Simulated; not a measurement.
# Li_i (void) in SiC (F-43m), charge 0

How does the lattice of SiC (F-43m) respond to Li_i (void) at charge 0, and which states lie at the filling edge? The model is a cell of 54 host atoms with 1 Li put in.

Method: plane-wave PAW DFT, r2SCAN; relaxation and single points of a defect supercell.

## Step 1: The starting structure

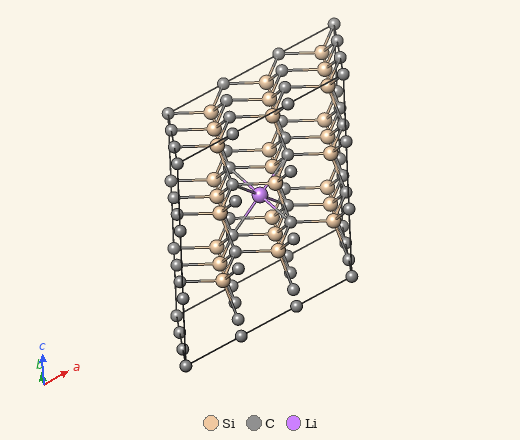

Start, viewed slightly off an axis; silicon light orange, carbon grey, lithium purple. Bonds to atoms that aren't drawn are left out. Some periodic images of atoms are drawn too.

The cell holds 55 atoms: 27 Si, 27 C and 1 Li. Cell: a = 9.242 Å, b = 9.242 Å, c = 9.242 Å, α = 60.0°, β = 60.0°, γ = 60.0°. It derives from SiC (space group F-43m). Nearest the centre at fractional (0.250, 0.250, 0.917): Li55 at 0.00 Å, Si25 at 1.89 Å, Si7 at 1.89 Å, Si19 at 1.89 Å, Si29 at 1.89 Å, C20 at 2.18 Å, C8 at 2.18 Å, C2 at 2.18 Å.

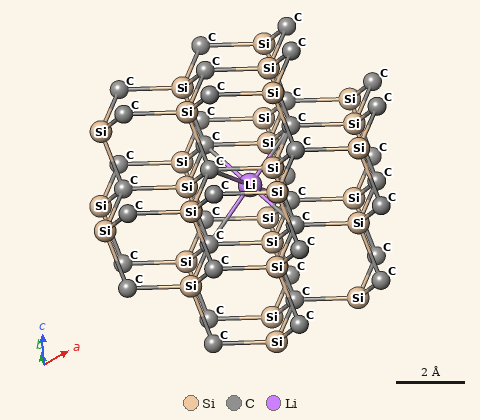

The atoms within 5 Å of the centre.

Known beforehand: the electronic dielectric constant, 7.06, and the static one, 10.43, computed on the host (DFPT, PBEsol, on the r2SCAN cell), and a cell off the functional's own equilibrium shifts the ionic part.

The cell's shortest repeat is 9.2 Å.

Spin is on, and the cell's moment is fixed at 1 μB.

## Step 2: Relaxation, r2SCAN

Random displacements of about 0.05 Å break the site symmetry at the start, so that the relaxation can reach a distorted minimum if there is one. Forces are taken on a 2×2×2 shifted mesh. The electron count is odd, so at least one spin is unpaired; this run locks the moment at 1 μB.

File q0_M1.relax/input.yaml:

```yaml
crystal:
  lattice:
    - [0.0, 6.53488873, 6.53488873]
    - [6.53488873, 0.0, 6.53488873]
    - [6.53488873, 6.53488873, 0.0]
  atoms:
    - { symbol: Si, position: [0.0, 0.0, 0.0] }
    - { symbol: C, position: [0.08333333, 0.08333333, 0.08333333] }
    - { symbol: Si, position: [0.0, 0.0, 0.33333333] }
    - { symbol: C, position: [0.08333333, 0.08333333, 0.41666667] }
    - { symbol: Si, position: [0.0, 0.0, 0.66666667] }
    - { symbol: C, position: [0.08333333, 0.08333333, 0.75] }
    - { symbol: Si, position: [0.0, 0.33333333, 0.0] }
    - { symbol: C, position: [0.08333333, 0.41666667, 0.08333333] }
    - { symbol: Si, position: [0.0, 0.33333333, 0.33333333] }
    - { symbol: C, position: [0.08333333, 0.41666667, 0.41666667] }
    - { symbol: Si, position: [0.0, 0.33333333, 0.66666667] }
    - { symbol: C, position: [0.08333333, 0.41666667, 0.75] }
    - { symbol: Si, position: [0.0, 0.66666667, 0.0] }
    - { symbol: C, position: [0.08333333, 0.75, 0.08333333] }
    - { symbol: Si, position: [0.0, 0.66666667, 0.33333333] }
    - { symbol: C, position: [0.08333333, 0.75, 0.41666667] }
    - { symbol: Si, position: [0.0, 0.66666667, 0.66666667] }
    - { symbol: C, position: [0.08333333, 0.75, 0.75] }
    - { symbol: Si, position: [0.33333333, 0.0, 0.0] }
    - { symbol: C, position: [0.41666667, 0.08333333, 0.08333333] }
    - { symbol: Si, position: [0.33333333, 0.0, 0.33333333] }
    - { symbol: C, position: [0.41666667, 0.08333333, 0.41666667] }
    - { symbol: Si, position: [0.33333333, 0.0, 0.66666667] }
    - { symbol: C, position: [0.41666667, 0.08333333, 0.75] }
    - { symbol: Si, position: [0.33333333, 0.33333333, 0.0] }
    - { symbol: C, position: [0.41666667, 0.41666667, 0.08333333] }
    - { symbol: Si, position: [0.33333333, 0.33333333, 0.33333333] }
    - { symbol: C, position: [0.41666667, 0.41666667, 0.41666667] }
    - { symbol: Si, position: [0.33333333, 0.33333333, 0.66666667] }
    - { symbol: C, position: [0.41666667, 0.41666667, 0.75] }
    - { symbol: Si, position: [0.33333333, 0.66666667, 0.0] }
    - { symbol: C, position: [0.41666667, 0.75, 0.08333333] }
    - { symbol: Si, position: [0.33333333, 0.66666667, 0.33333333] }
    - { symbol: C, position: [0.41666667, 0.75, 0.41666667] }
    - { symbol: Si, position: [0.33333333, 0.66666667, 0.66666667] }
    - { symbol: C, position: [0.41666667, 0.75, 0.75] }
    - { symbol: Si, position: [0.66666667, 0.0, 0.0] }
    - { symbol: C, position: [0.75, 0.08333333, 0.08333333] }
    - { symbol: Si, position: [0.66666667, 0.0, 0.33333333] }
    - { symbol: C, position: [0.75, 0.08333333, 0.41666667] }
    - { symbol: Si, position: [0.66666667, 0.0, 0.66666667] }
    - { symbol: C, position: [0.75, 0.08333333, 0.75] }
    - { symbol: Si, position: [0.66666667, 0.33333333, 0.0] }
    - { symbol: C, position: [0.75, 0.41666667, 0.08333333] }
    - { symbol: Si, position: [0.66666667, 0.33333333, 0.33333333] }
    - { symbol: C, position: [0.75, 0.41666667, 0.41666667] }
    - { symbol: Si, position: [0.66666667, 0.33333333, 0.66666667] }
    - { symbol: C, position: [0.75, 0.41666667, 0.75] }
    - { symbol: Si, position: [0.66666667, 0.66666667, 0.0] }
    - { symbol: C, position: [0.75, 0.75, 0.08333333] }
    - { symbol: Si, position: [0.66666667, 0.66666667, 0.33333333] }
    - { symbol: C, position: [0.75, 0.75, 0.41666667] }
    - { symbol: Si, position: [0.66666667, 0.66666667, 0.66666667] }
    - { symbol: C, position: [0.75, 0.75, 0.75] }
    - { symbol: Li, position: [0.25, 0.25, 0.916667] }
  host:
    repeats: [3, 3, 3]
    atoms:
      - { symbol: Si, position: [0.0, 0.0, 0.0] }
      - { symbol: C, position: [0.25, 0.25, 0.25] }
basis:
  ecutwfc: 500
  xc_grid: 2
hamiltonian:
  xc: r2scan
  pseudopotentials: { kind: paw, paw: { folder: soft_1 } }
kpoints:
  mp_grid: { grid: [2, 2, 2], shift: [0.5, 0.5, 0.5] }
magnetization:
  spin_polarized: true
  initial_magnetization: 1
  spin_locking: { lock_magnetization: hard }
scf:
  occupations: { method: fixed }
  max_iter: 60
output:
  forces: true
  charged_corrections:
    epsilon: 7.06
    static_epsilon: 10.43
    defect_position: [0.25, 0.25, 0.916667]
relax:
  f_tol: 0.02
  max_steps: 80
  random_displacement: { amplitude: 0.05, seed: 3517 }
checkpoint:
  write: "../q0_M1.relax.run"
  compress: false
  write_wavefunctions: true
  write_every: 100000
```

Launch:

```bash
> dft run input.yaml --threads 4 --pin off --max-ram 7536MiB --backend cpu --events-out ev --progress --plain --runs-dir out
```

Numbers of over 12 decimals in the logs are rounded to 6 here.

What it wrote:

```text
[... repeated set-up lines and file paths are left out, and long positions are rounded to six places ...]
Warning: This run holds its total moment fixed (magnetization.spin_locking.lock_magnetization: hard) and mixes its density by anderson or broyden (scf.mixing.algorithm, typed or taken by auto). [...]
Engine: dft, aarch64-unknown-linux-gnu
Pseudopotentials: kind: paw
Pseudopotential: Si, paw, valence charge 4, recommended cutoff 500 eV (meta_gga), soft_1/Si.paw
Pseudopotential: C, paw, valence charge 4, recommended cutoff 500 eV (meta_gga), soft_1/C.paw
Pseudopotential: Li, paw, valence charge 3, recommended cutoff 500 eV (meta_gga), soft_1/Li.paw
Functional definition: r2SCAN
  parameter k0 = 0.174
  parameter k1 = 0.065
  parameter a1 = 4.9479
  exchange = r2scan_x(k0 = k0, k1 = k1, a1 = a1)
  correlation = r2scan_c
Crystal: 55 atoms, lattice volume = 558.142 Å³
Basis set: ecut = 500 eV, 14163 PW (Γ), exchange–correlation on 144×144×144 points (8 copies of the dense FFT grid, shifted against one another)
Bands: 165, of which v1, the nominal top of the filled ones, is band 110 counted from 1 (109 counted from 0)
Symmetry: 1 space group operations
k-points: 4 of 8 (time reversal used)
Non-local potential: Si, projectors of the file, l = 0: 2, l = 1: 2, l = 2: 1
Non-local potential: C, projectors of the file, l = 0: 2, l = 1: 2, l = 2: 1
Non-local potential: Li, projectors of the file, l = 0: 3, l = 1: 2, l = 2: 1
PAW form: soft (Blöchl's): semilocal exchange-correlation on the pseudo side does not see the compensation charge
PAW frozen core: Si, regenerated for the run's functional (the file was generated under x = pbe(κ = 0.804, μ = 0.219515), c = pbe(β = 0.066725))
PAW frozen core: C, regenerated for the run's functional (the file was generated under x = pbe(κ = 0.804, μ = 0.219515), c = pbe(β = 0.066725))
PAW one-centre angular grid: Si, 302 points (default); XC on 160 Gauss nodes
PAW one-centre angular grid: C, 302 points (default); XC on 219 of its mesh's 2255 points in the sphere
PAW one-centre angular grid: Li, 302 points (default); XC on 295 of its mesh's 2161 points in the sphere
Initial density: superposition of atomic densities (chi_scale 0.1, normalization cell, long waves kept (reshape's long-wave potential 0.10 eV rms))
Starting moments: Σ|m| = 1 μB on 55 of 55 sites
Initial wavefunctions: pseudopotential atomic-orbital guess
Functional: x = r2scan, c = r2scan; τ floored in thin density (d = 2e-4 eV/Å³)
SCF iter   1: F=—  HF=-24300.771044 eV  |F-HF|=—  |Δ(HF+E_count)|=         —  Δρ=7.20e-2 (↑7.08e-2 ↓7.20e-2)  dr2=1.43e2  dr2_τ=3.73e0  dr2_m=4.73e-3  M=1.000 μB ∫|m|=1.000 μB  β_m=1.20  ethr=3.10e-3  ⟨swp⟩=5.0  Hψ=4622  notcnv=0  defer=396
preconditioner: auto → Resta (q_TF=auto, 2.334 Å⁻¹)  ε∞=3.9  [insulator: Δε(μ)=0.070 eV  Ē_g=13.692 eV  n_scr=112 (ndim 8)  ℏωp=23.2 eV  f_vac=0.000  ε∞_Penn≈3.9]
spin=Collinear: Resta preconditioning applied to the charge; magnetization (m = ρ↑ − ρ↓) channel mixes plain (no charge-response kernel on spin).
SCF iter   2: F=—  HF=-24273.090447 eV  |F-HF|=—  |Δ(HF+E_count)|=    2.77e1  Δρ=4.19e-2 (↑4.18e-2 ↓4.19e-2)  dr2=4.80e1  dr2_τ=1.87e-1  dr2_m=1.32e-4  M=1.000 μB ∫|m|=1.017 μB  β_m=1.20  ethr=3.10e-3  ⟨swp⟩=3.0  Hψ=2314  notcnv=0  defer=424  κ⁻¹=1.0e0(r=1)
SCF iter   3: F=—  HF=-24263.739521 eV  |F-HF|=—  |Δ(HF+E_count)|=    9.35e0  Δρ=1.57e-2 (↑1.57e-2 ↓1.57e-2)  dr2=4.01e0  dr2_τ=1.79e-2  dr2_m=1.11e-4  M=1.000 μB ∫|m|=1.063 μB  β_m=1.20  ethr=3.10e-3  ⟨swp⟩=3.0  Hψ=2093  notcnv=0  defer=419  κ⁻¹=6.3e-2(r=2)
SCF iter   4: F=—  HF=-24264.088723 eV  |F-HF|=—  |Δ(HF+E_count)|=   3.49e-1  Δρ=1.04e-2 (↑1.04e-2 ↓1.04e-2)  dr2=1.37e0  dr2_τ=7.32e-3  dr2_m=3.76e-5  M=1.000 μB ∫|m|=1.052 μB  β_m=1.20  ethr=1.83e-3  ⟨swp⟩=2.9  Hψ=1991  notcnv=0  defer=427  κ⁻¹=3.7e-3(r=3)
SCF iter   5: F=—  HF=-24264.303816 eV  |F-HF|=—  |Δ(HF+E_count)|=   2.15e-1  Δρ=1.20e-3 (↑1.20e-3 ↓1.13e-3)  dr2=2.94e-2  dr2_τ=3.34e-4  dr2_m=9.22e-5  M=1.000 μB ∫|m|=1.029 μB  β_m=1.20  ethr=6.26e-4  ⟨swp⟩=3.0  Hψ=1808  notcnv=0  defer=424  κ⁻¹=1.2e-4(r=4)
SCF iter   6: F=—  HF=-24264.309359 eV  |F-HF|=—  |Δ(HF+E_count)|=   5.54e-3  Δρ=6.80e-4 (↑6.40e-4 ↓6.80e-4)  dr2=8.13e-3  dr2_τ=4.47e-5  dr2_m=4.03e-5  M=1.000 μB ∫|m|=1.038 μB  β_m=1.20  ethr=1.34e-5  ⟨swp⟩=2.0  Hψ=1436  notcnv=0  defer=428  κ⁻¹=3.1e-5(r=5)
SCF iter   7: F=—  HF=-24264.310007 eV  |F-HF|=—  |Δ(HF+E_count)|=   6.48e-4  Δρ=2.82e-4 (↑2.81e-4 ↓2.82e-4)  dr2=9.66e-4  dr2_τ=6.44e-6  dr2_m=8.89e-6  M=1.000 μB ∫|m|=1.039 μB  β_m=1.20  ethr=3.71e-6  ⟨swp⟩=3.0  Hψ=2212  notcnv=0  defer=428  κ⁻¹=6.9e-6(r=6)
SCF iter   8: F=—  HF=-24264.310376 eV  |F-HF|=—  |Δ(HF+E_count)|=   3.69e-4  Δρ=1.46e-4 (↑1.46e-4 ↓1.45e-4)  dr2=3.07e-4  dr2_τ=2.47e-6  dr2_m=2.07e-6  M=1.000 μB ∫|m|=1.036 μB  β_m=1.20  ethr=4.41e-7  ⟨swp⟩=2.0  Hψ=1765  notcnv=0  defer=428  κ⁻¹=2.5e-6(r=7)
SCF iter   9: F=—  HF=-24264.310507 eV  |F-HF|=—  |Δ(HF+E_count)|=   1.31e-4  Δρ=3.50e-5 (↑3.50e-5 ↓3.25e-5)  dr2=1.84e-5  dr2_τ=1.28e-7  dr2_m=9.32e-7  M=1.000 μB ∫|m|=1.035 μB  β_m=1.20  ethr=1.40e-7  ⟨swp⟩=2.0  Hψ=1566  notcnv=0  defer=428  κ⁻¹=3.1e-7(r=8)
SCF iter  10: F=—  HF=-24264.310515 eV  |F-HF|=—  |Δ(HF+E_count)|=   8.00e-6  Δρ=1.71e-5 (↑1.71e-5 ↓1.68e-5)  dr2=5.52e-6  dr2_τ=2.82e-8  dr2_m=4.40e-8  M=1.000 μB ∫|m|=1.036 μB  β_m=1.20  ethr=4.57e-9  ⟨swp⟩=4.0  Hψ=3597  notcnv=0  κ⁻¹=9.9e-8(r=8)
SCF iter  11: F=—  HF=-24264.310515 eV  |F-HF|=—  |Δ(HF+E_count)|=   1.56e-7  Δρ=7.04e-6 (↑7.04e-6 ↓6.54e-6)  dr2=6.94e-7  dr2_τ=6.83e-9  dr2_m=3.20e-8  M=1.000 μB ∫|m|=1.037 μB  β_m=1.20  ethr=2.52e-9  ⟨swp⟩=3.0  Hψ=3072  notcnv=0  κ⁻¹=1.1e-7(r=8)
SCF iter  12: F=-24264.310515 eV  HF=-24264.310515 eV  |F-HF|=8.76e-8  |Δ(HF+E_count)|=   1.87e-7  Δρ=3.70e-6 (↑3.63e-6 ↓3.70e-6)  dr2=2.18e-7  dr2_τ=1.34e-9  dr2_m=1.55e-9  M=1.000 μB ∫|m|=1.036 μB  ethr=3.17e-10  ⟨swp⟩=2.5  Hψ=2470  notcnv=0
SCF 1 converged in 12 iterations: F = -24264.310515 eV  dr2 = 2.18e-7
  greatest PAW one-centre occupation: 1.000 electrons in one spin orbital (limit 2), on the Li atom at site 54 (counted from 0), in its partial waves of l = 0
relax step   1: F+E_penalty+E_count = -24264.31051537 eV  Δ(F+E_penalty+E_count) = +0.000e0 eV  max|allowed force component| = 3.937e0 eV/Å  Δτ_max = 0.0000 Å  (12 SCF iters, dr2 threshold 1.00e-5 eV, accepted)
[... the SCF cycles and remarks between the steps are left out from here to the last step ...]
relax step   2: F+E_penalty+E_count = -24266.71973329 eV  Δ(F+E_penalty+E_count) = -2.409e0 eV  max|allowed force component| = 1.956e0 eV/Å  Δτ_max = 0.0937 Å  (8 SCF iters, dr2 threshold 1.00e-4 eV, accepted)
relax step   3: F+E_penalty+E_count = -24267.37875861 eV  Δ(F+E_penalty+E_count) = -6.590e-1 eV  max|allowed force component| = 6.662e-2 eV/Å  Δτ_max = 0.0760 Å  (6 SCF iters, dr2 threshold 1.00e-4 eV, accepted)
relax step   4: F+E_penalty+E_count = -24267.37808087 eV  Δ(F+E_penalty+E_count) = +6.777e-4 eV  max|allowed force component| = 9.266e-2 eV/Å  Δτ_max = 0.0113 Å  (9 SCF iters, rejected (line search))
relax step   5: F+E_penalty+E_count = -24267.38032601 eV  Δ(F+E_penalty+E_count) = -1.567e-3 eV  max|allowed force component| = 1.403e-2 eV/Å  Δτ_max = 0.0046 Å  (8 SCF iters, accepted)
SCF iter   1: F=—  HF=-24267.380599 eV  |F-HF|=—  |Δ(HF+E_count)|=         —  Δρ=3.50e-5 (↑3.50e-5 ↓3.19e-5)  dr2=2.57e-5  dr2_τ=3.79e-6  dr2_m=7.66e-7  M=1.000 μB ∫|m|=1.036 μB  β_m=1.20  ethr=5.55e-8  ⟨swp⟩=5.5  Hψ=3327  notcnv=0  defer=428
SCF iter   2: F=—  HF=-24267.380383 eV  |F-HF|=—  |Δ(HF+E_count)|=   2.15e-4  Δρ=2.42e-5 (↑2.42e-5 ↓2.25e-5)  dr2=1.33e-5  dr2_τ=1.84e-8  dr2_m=9.40e-8  M=1.000 μB ∫|m|=1.036 μB  β_m=1.20  ethr=1.17e-8  ⟨swp⟩=2.8  Hψ=2196  notcnv=0  defer=396  κ⁻¹=1.0e0(r=1)
SCF iter   3: F=—  HF=-24267.380382 eV  |F-HF|=—  |Δ(HF+E_count)|=   1.17e-6  Δρ=1.25e-5 (↑1.18e-5 ↓1.25e-5)  dr2=3.55e-6  dr2_τ=5.42e-9  dr2_m=3.67e-9  M=1.000 μB ∫|m|=1.036 μB  β_m=1.20  ethr=6.09e-9  ⟨swp⟩=2.0  Hψ=1535  notcnv=0  defer=396  κ⁻¹=2.1e-1(r=2)
SCF iter   4: F=—  HF=-24267.380382 eV  |F-HF|=—  |Δ(HF+E_count)|=   1.28e-7  Δρ=5.67e-6 (↑4.20e-6 ↓5.67e-6)  dr2=5.96e-7  dr2_τ=1.82e-9  dr2_m=7.86e-9  M=1.000 μB ∫|m|=1.036 μB  β_m=1.20  ethr=1.62e-9  ⟨swp⟩=2.6  Hψ=1669  notcnv=0  defer=396  κ⁻¹=2.0e-2(r=3)
SCF iter   5: F=—  HF=-24267.380382 eV  |F-HF|=—  |Δ(HF+E_count)|=   1.31e-7  Δρ=1.89e-6 (↑1.89e-6 ↓1.52e-6)  dr2=5.04e-8  dr2_τ=1.73e-10  dr2_m=1.73e-9  M=1.000 μB ∫|m|=1.036 μB  β_m=1.20  ethr=4.57e-11  ⟨swp⟩=3.0  Hψ=4356  notcnv=0  κ⁻¹=9.0e-4(r=4)
SCF iter   6: F=—  HF=-24267.380382 eV  |F-HF|=—  |Δ(HF+E_count)|=   3.02e-8  Δρ=8.23e-7 (↑8.02e-7 ↓8.23e-7)  dr2=1.13e-8  dr2_τ=5.18e-11  dr2_m=3.43e-10  M=1.000 μB ∫|m|=1.036 μB  β_m=1.20  ethr=2.30e-11  ⟨swp⟩=3.5  Hψ=3084  notcnv=0  κ⁻¹=3.9e-4(r=5)
SCF iter   7: F=-24267.380382 eV  HF=-24267.380382 eV  |F-HF|=2.33e-10  |Δ(HF+E_count)|=   4.55e-9  Δρ=3.69e-7 (↑3.66e-7 ↓3.69e-7)  dr2=2.63e-9  dr2_τ=1.10e-11  dr2_m=2.41e-11  M=1.000 μB ∫|m|=1.036 μB  ethr=5.14e-12  ⟨swp⟩=3.0  Hψ=2878  notcnv=0
SCF 6 converged in 7 iterations: F = -24267.380382 eV  dr2 = 2.63e-9
relax step   6: F+E_penalty+E_count = -24267.38038227 eV  Δ(F+E_penalty+E_count) = -5.626e-5 eV  max|allowed force component| = 9.439e-3 eV/Å  Δτ_max = 0.0010 Å  (7 SCF iters, accepted)
NSCF: frozen V_eff on 4 k-points
the band table was solved once a step of the walk had ended and its energy, with any forces and stress, was formed, with the checks that follow a solve (7830 applications of the Hamiltonian). They found nothing against the state; [...]
iter 1 solved again at ethr=1.21e-12 eV; its pass at ethr=3.10e-3 eV (dr2=2.65e-9 eV) is discarded
SCF iter   1: F=—  HF=-24267.380382 eV  |F-HF|=—  |Δ(HF+E_count)|=         —  Δρ=3.69e-7 (↑3.66e-7 ↓3.69e-7)  dr2=2.64e-9  dr2_τ=1.10e-11  dr2_m=2.33e-11  M=1.000 μB ∫|m|=1.036 μB  β_m=1.20  ethr=1.21e-12  ⟨swp⟩=2.0  Hψ=4341  notcnv=0
SCF iter   2: F=-24267.380382 eV  HF=-24267.380382 eV  |F-HF|=1.75e-10  |Δ(HF+E_count)|=  3.86e-10  Δρ=2.73e-7 (↑2.62e-7 ↓2.73e-7)  dr2=1.38e-9  dr2_τ=4.49e-12  dr2_m=1.25e-12  M=1.000 μB ∫|m|=1.036 μB  ethr=1.20e-12  ⟨swp⟩=2.0  Hψ=1954  notcnv=0
SCF 7 converged in 2 iterations: F = -24267.380382 eV  dr2 = 1.38e-9
NSCF: frozen V_eff on 4 k-points
the band table was solved once a step of the walk had ended and its energy, with any forces and stress, was formed, with the checks that follow a solve (4924 applications of the Hamiltonian). They found nothing against the state; [...]
SCF converged after 2 iterations
Stability not checked: this state was not tested for a lower state beside it, because the mixer in use, unlike msr1, does not test its closes by its own steps (another_mixer; see scf.mixing.algorithm and scf.lower_state_search)
Magnetization: 1.0000 μB (110.0000 up, 109.0000 down)
Absolute magnetization: 1.0404 μB (∫|ρ↑−ρ↓|, with the PAW one-centre terms)
Spin contamination: 0.0009 ħ² per cell (⟨S²⟩ above its minimum at these occupations)
Per-site moments (μB) at R_I (Å): [(0.0043359, 0.775829), (0.00217749, 0.783203), (0.00435891, 0.776514), [... 52 left out ...]
Free energy (F): -24267.380382 eV
Harris-Foulkes:  -24267.380382 eV  (|F-HF|=1.75e-10)
Internal energy: -24267.380382 eV  (E = F + TS)
E sigma→0 (E₀):  -24267.380382 eV
Fermi energy:    11.901651 (↑ 12.091408, ↓ 9.358402) eV
--- Per-component energies (eV) ---
  E_band       = 637.958120
  E_kinetic    = 3639.767156
  E_local      = -2655.327780  (includes V_loc(G=0)·N_el)
  E_nonlocal   = 1170.579894
  E_hartree    = 904.364955
  E_xc         = -2751.884249
  E_vxc        = -3199.655732  (∫ρ·V_xc dr)
  E_paw        = -16763.593334  (= ΣΔE_a)
  E_vpaw       = -275.182968  (= ΣTr[D̂ρ^β])
  E_aug_tail   = 0.000542  (compensation charges beyond the density's cutoff)
  E_vtau       = 149.047107  (kinetic-family band-sum trace: ∫τ·v_τ [+ j·A + Jᵃ·Aᵃ] dr)
  E_ewald      = -7808.554977
  E_core_change = -2.732589  (= ΣΔE_core)
  E_smearing   = -0.000000  (= −TS)
  E_closure    = 0.000000  (closes the sum)
  Σ components = -24267.380382   (vs F -24267.380382, Δ=0.00e0)
--- Forces (eV/Å), atoms counted from 1 ---
  atom   1  Si    -0.00051657    -0.00065590    -0.00129019
  atom   2  C     -0.00035696     0.00000443     0.00171759
  [... 4 atoms left out ...]
  atom   7  Si    -0.00416107     0.00293129    -0.00480364
  atom   8  C      0.00065570    -0.00237562     0.00030040
  [... 10 atoms left out ...]
  atom  19  Si    -0.00168410     0.00073540     0.00273565
  atom  20  C      0.00105173    -0.00305889    -0.00077977
  [... 3 atoms left out ...]
  atom  24  C      0.00141314    -0.00093643     0.00000380
  atom  25  Si    -0.00673216     0.00481413    -0.00189907
  [... 3 atoms left out ...]
  atom  29  Si     0.00319731    -0.00454167    -0.00273482
  atom  30  C     -0.00057799     0.00007599    -0.00296109
  [... 24 atoms left out ...]
  atom  55  Li     0.00030762     0.00223854     0.00951044
  max |Σ_I F_I| component: 4.06e-3 eV/Å
--- Band table (eV; the first three rows and the last of 8) ---
  k-point 0 ↑: bands = ["-37.9927", "-6.6273", "-5.5428", "-4.8723", [... 157 left out ...] "18.3237", "18.3261", "18.4486", "18.6871"]
  k-point 1 ↑: bands = ["-37.9927", "-6.2663", "-5.8915", "-5.5274", [... 157 left out ...] "18.0805", "18.1414", "18.1920", "18.3798"]
  [... further k-points left out ...]
--- Relaxed structure (6 steps of the walk, 5 accepted, 0 SCFs on fresh bases) ---
  F+E_penalty+E_count = -24267.38038227 eV   max|allowed force component| = 9.439e-3 eV/Å
  atoms:
    - { symbol: Si, position: [-0.000140, -0.000256, -0.000418] }
    - { symbol: C, position: [0.084330, 0.084384, 0.082325] }
    [... 4 atoms left out ...]
    - { symbol: Si, position: [-0.018850, 0.339709, 0.005976] }
    - { symbol: C, position: [0.084579, 0.414735, 0.082459] }
    [... 10 atoms left out ...]
    - { symbol: Si, position: [0.338783, -0.019240, 0.007224] }
    - { symbol: C, position: [0.415252, 0.084215, 0.082284] }
    [... 3 atoms left out ...]
    - { symbol: C, position: [0.415139, 0.083937, 0.751957] }
    - { symbol: Si, position: [0.339300, 0.339050, 0.006512] }
    [... 3 atoms left out ...]
    - { symbol: Si, position: [0.340064, 0.338374, 0.648416] }
    - { symbol: C, position: [0.415117, 0.414894, 0.751771] }
    [... 24 atoms left out ...]
    - { symbol: Li, position: [0.249691, 0.249301, 0.917097] }
```

The job ended after 6.4 min (4 threads of Arm Neoverse V1, shared host; peak memory 3.3 GiB).

(Continued in part 2 of 2.)

[Logs are printed without paths, hosts, clocks, repeated set-up lines and the standing remarks that a program may print on its own settings, such as how far it seeks lower states.]

[Hosts, paths, dates, database ids (printed as entryN), source tags and the programs' standing remarks are cut or masked in the printed files.]

[A defect's name tells the site on which it was built; relaxed atoms can leave that site.]

[For some hosts the program warned that the k-mesh of the response run may be too coarse for force constants and the static dielectric constant; such warnings are not shown here.]
